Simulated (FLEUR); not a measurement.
# Mg3Si: 5 runs along one coordinate

System: Mg3Si (Pmm2, 4 atoms in the cell).
Method: Kohn-Sham DFT of a periodic cell, PBE, all-electron, no spin polarisation (FLEUR MaX-R8.1 (later development tree)).

The 5 runs differ only in the geometry, by an even scaling of the cell at fixed fractional positions. The structure derives from a Materials Project entry.

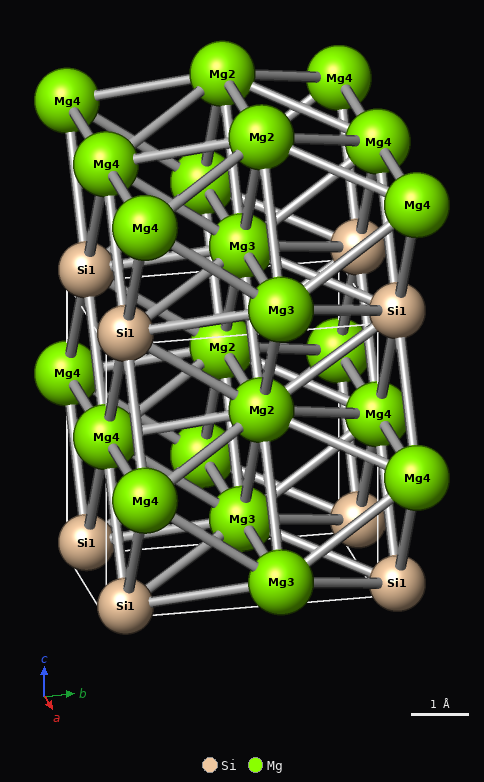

Figure 1. The structure of run 3 (ball-and-stick view of the cell of the calculation, repeated 2 × 1 × 2, seen at an oblique angle; atoms are numbered from 1 in the order of the input). An atom can appear more than once, as a periodic image.

### Input of run 3
```
<?xml version="1.0" encoding="UTF-8" standalone="no"?>
<fleurInput fleurInputVersion="0.39">
   <comment>
      Mg3Si                                                                                               
   </comment>
   <calculationSetup>
      <cutoffs Kmax="4.1" Gmax="12.7" GmaxXC="12.7" numbands="0"/>
      <scfLoop itmax="60" minDistance="0.00001" maxIterBroyd="15" imix="Anderson" alpha="0.05" precondParam="0.0" spinf="2.0" sdNocoIR="T"/>
      <coreElectrons ctail="T" frcor="F" kcrel="0" coretail_lmax="0"/>
      <xcFunctional name="pbe" relativisticCorrections="F"/>
      <magnetism jspins="1"/>
      <soc l_soc="F" theta="0.0" phi="0.0" spav="F"/>
      <expertModes spex="0" secvar="F"/>
      <geometryOptimization l_f="F" forcealpha="1.0" forcemix="BFGS" epsdisp="0.00001" epsforce="0.00001"/>
      <ldaU l_linMix="F" mixParam="0.05" spinf="1.0"/>
   </calculationSetup>
   <cell>
      <bzIntegration valenceElectrons="42.0" mode="hist" fermiSmearingEnergy="0.00183747">
         <kPointListSelection listName="default-1"/>
         <!-- k-points included here -->
         <xi:include xmlns:xi="http://www.w3.org/2001/XInclude" href="kpts.xml"> </xi:include>
      </bzIntegration>
      <!-- symmetry operations included here -->
      <xi:include xmlns:xi="http://www.w3.org/2001/XInclude" href="sym.xml"> </xi:include>
      <bulkLattice scale="1.0000000000">
         <bravaisMatrix>
            <row-1>    5.9096479128814741     0.0000000000000000     0.0000000000000000</row-1>
            <row-2>    0.0000000000000000     9.3261612523169219     0.0000000000000000</row-2>
            <row-3>    0.0000000000000000     0.0000000000000000     9.8196537811255897</row-3>
         </bravaisMatrix>
      </bulkLattice>
   </cell>
   <atomSpecies>
      <species name="Silicon (Si)" element="Si" atomicNumber="14">
         <mtSphere radius="2.55" gridPoints="869" logIncrement="0.013"/>
         <atomicCutoffs lmax="10" lnonsphr="10"/>
         <electronConfig flipSpins="F">
            <coreConfig>(1s1/2)</coreConfig>
            <valenceConfig>(2s1/2) (2p1/2) (2p3/2) (3s1/2) (3p1/2) (3p3/2)</valenceConfig>
            <stateOccupation state="(3p1/2)" spinUp="0.333333" spinDown="0.333333"/>
            <stateOccupation state="(3p3/2)" spinUp="0.666667" spinDown="0.666667"/>
         </electronConfig>
         <energyParameters s="3" p="3" d="3" f="4"/>
         <lo type="SCLO" l="0" n="2" eDeriv="0"/>
         <lo type="SCLO" l="1" n="2" eDeriv="0"/>
         <lo type="SCLO" l="2" n="3" eDeriv="2"/>
         <lo type="SCLO" l="3" n="4" eDeriv="2"/>
      </species>
      <species name="Magnesium (Mg)" element="Mg" atomicNumber="12">
         <mtSphere radius="2.52" gridPoints="859" logIncrement="0.013"/>
         <atomicCutoffs lmax="10" lnonsphr="10"/>
         <electronConfig flipSpins="F">
            <coreConfig>(1s1/2)</coreConfig>
            <valenceConfig>(2s1/2) (2p1/2) (2p3/2) (3s1/2)</valenceConfig>
         </electronConfig>
         <energyParameters s="3" p="2" d="3" f="4"/>
         <lo type="SCLO" l="0" n="2" eDeriv="0"/>
         <lo type="HELO" l="1" n="3" eDeriv="0"/>
         <lo type="HELO" l="1" n="3" eDeriv="1"/>
         <lo type="SCLO" l="2" n="3" eDeriv="2"/>
         <lo type="SCLO" l="3" n="4" eDeriv="2"/>
      </species>
   </atomSpecies>
   <atomGroups>
      <atomGroup species="Silicon (Si)">
         <relPos label="                   1">1.000/2.000 .0000000000 .1643670000</relPos>
         <force calculate="T" relaxXYZ="TTT"/>
      </atomGroup>
      <atomGroup species="Magnesium (Mg)">
         <relPos label="                   2">1.000/2.000 1.000/2.000 -.1586180000</relPos>
         <force calculate="T" relaxXYZ="TTT"/>
      </atomGroup>
      <atomGroup species="Magnesium (Mg)">
         <relPos label="                   3">.0000000000 1.000/2.000 .3264760000</relPos>
         <force calculate="T" relaxXYZ="TTT"/>
      </atomGroup>
      <atomGroup species="Magnesium (Mg)">
         <relPos label="                   4">.0000000000 .0000000000 -.3322250000</relPos>
         <force calculate="T" relaxXYZ="TTT"/>
      </atomGroup>
   </atomGroups>
   <output dos="F" band="F" slice="F">
      <checks vchk="F" cdinf="F"/>
      <bandDOS minEnergy="-.5*Htr" maxEnergy="0.5*Htr" sigma="0.015" storeEVData="T"/>
      <vacuumDOS vacdos="F" integ="F" star="F" nstars="0" locx1="0.0" locy1="0.0" locx2="0.0" locy2="0.0" nstm="0" tworkf="0.0"/>
      <unfoldingBand unfoldBand="F" supercellX="1" supercellY="1" supercellZ="1"/>
      <plotting iplot="0" polar="F">
         <plot TwoD="T" vec1="  1.0  0.0  0.0" vec2="  0.0  1.0  0.0" vec3="  0.0  0.0  1.0" zero="  0.0  0.0  0.0" file="plot"/>
      </plotting>
      <chargeDensitySlicing numkpt="0" minEigenval="0.0" maxEigenval="0.0" nnne="0" pallst="F"/>
      <specialOutput eonly="F"/>
      <moessbauerParams electricFieldGradient="T" isomerShift="T" coreHyperfine="T" valenceHyperfine="T"/>
      <magneticCircularDichroism mcd="F" energyLo="-10.0" energyUp="0.0"/>
   </output>
  <!-- We include the file relax.xml here to enable relaxations (see documentation) -->
  <xi:include xmlns:xi="http://www.w3.org/2001/XInclude" href="relax.xml"> <xi:fallback/> </xi:include>
</fleurInput>
```

Command:
```bash
inpgen -f crystal.txt -profile fastHighL; fleur_MPI
```

Lattice vectors (Å) and fractional positions of run 3:
```
   3.127251    0.000000    0.000000
   0.000000    4.935192    0.000000
   0.000000    0.000000    5.196337
Si  0.500000  0.000000  0.164367
Mg  0.500000  0.500000  0.841382
Mg  0.000000  0.500000  0.326476
Mg  0.000000  0.000000  0.667775
```

Run 4 has the same physical settings and fractional positions; its lattice vectors (Å) are:
```
   3.168404    0.000000    0.000000
   0.000000    5.000136    0.000000
   0.000000    0.000000    5.264718
```

### Results, with one run withheld

```csv
run,volume per atom (Å³),"free energy per atom, from the lowest run given (meV)"
1,18.847,10.52
2,19.248,4.36
3,20.050,0.00
4,20.852,?
5,21.252,9.74
```

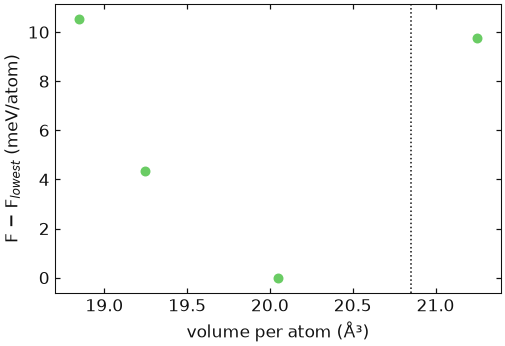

Figure 2. Free energy per atom of the runs given; the dotted line marks run 4.

What should run 4 give?

A quadratic polynomial in V^(−2/3) (the Birch–Murnaghan form), fitted to the 4 runs given, misses them by under 0.01 meV per atom. With x = V^(−2/3) − 0.13657 Å⁻², it reads F = 0.2699 + 621.96 x + 3.4353e+05 x² (meV per atom). At run 4 it gives 4.61 meV per atom, and the run itself gives 4.60. The fit has its minimum at 20.012 Å³ per atom, where V d²F/dV² gives 45 GPa. Cell shape and fractional positions are held, so this is the stiffness under even scaling; the relaxed bulk modulus wasn't computed.

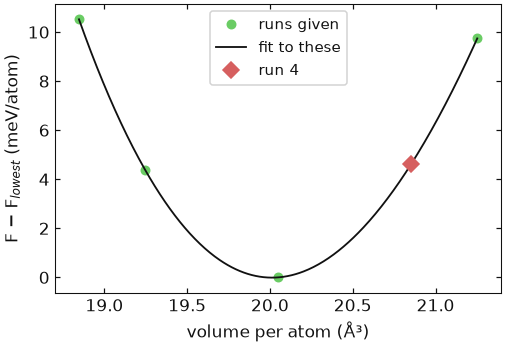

Figure 3. The fit and the withheld run.

### Output (run 4)
```
Welcome to FLEUR        (www.flapw.de)
      MaX-Release 8.1          (www.max-centre.eu)

 ========== k-point set info ==========
 Selected k-point list: default-1
 k-point list type: mesh
 9 x 6 x 5
 Number of k points: 60

 ------------Calculation Setup---------------------------
 Number of MPI-tasks      :            1
 Number of PE/node        :            1
 Number of OMP-threads    :            1
 Most efficient MPI parallelization for:
           1           2           3           4           5           6          10          12          15          20          30          60
 Additional eigenvalue parallelization possible
 Number of basis functions:          808
 Approximate size of matrices (H+S) per k-point:         0.019 GB
 --------------------------------------------------------

 Iteration:     1   Distance:       3.88219031 me/bohr^3

 Iteration:     2   Distance:       3.44048286 me/bohr^3

 Iteration:     3   Distance:       2.16550455 me/bohr^3

 Iteration:     4   Distance:       1.35426060 me/bohr^3

 Iteration:     5   Distance:       0.46433114 me/bohr^3

 Iteration:     6   Distance:       0.42104251 me/bohr^3

 Iteration:     7   Distance:       0.12216568 me/bohr^3

 Iteration:     8   Distance:       0.05397635 me/bohr^3

 Iteration:     9   Distance:       0.03974319 me/bohr^3

 Iteration:    10   Distance:       0.00895506 me/bohr^3

 Iteration:    11   Distance:       0.00742776 me/bohr^3

 Iteration:    12   Distance:       0.00220496 me/bohr^3

 Iteration:    13   Distance:       0.00051503 me/bohr^3

 Iteration:    14   Distance:       0.00050884 me/bohr^3

 Iteration:    15   Distance:       0.00013974 me/bohr^3

 Iteration:    16   Distance:       0.00012493 me/bohr^3

 Iteration:    17   Distance:       0.00007081 me/bohr^3

 Iteration:    18   Distance:       0.00002771 me/bohr^3

 Iteration:    19   Distance:       0.00000485 me/bohr^3

 ********************************************************************
 Run finished successfully
 Stop message:
   all done
 ********************************************************************
```

Run times: 5 timed runs behind this (PBE equation of state; inputs of 4 atoms) took 9.5 to 13 min of wall time each (median 11 min), on one thread of Arm Neoverse V1. The hosts were shared with other jobs.
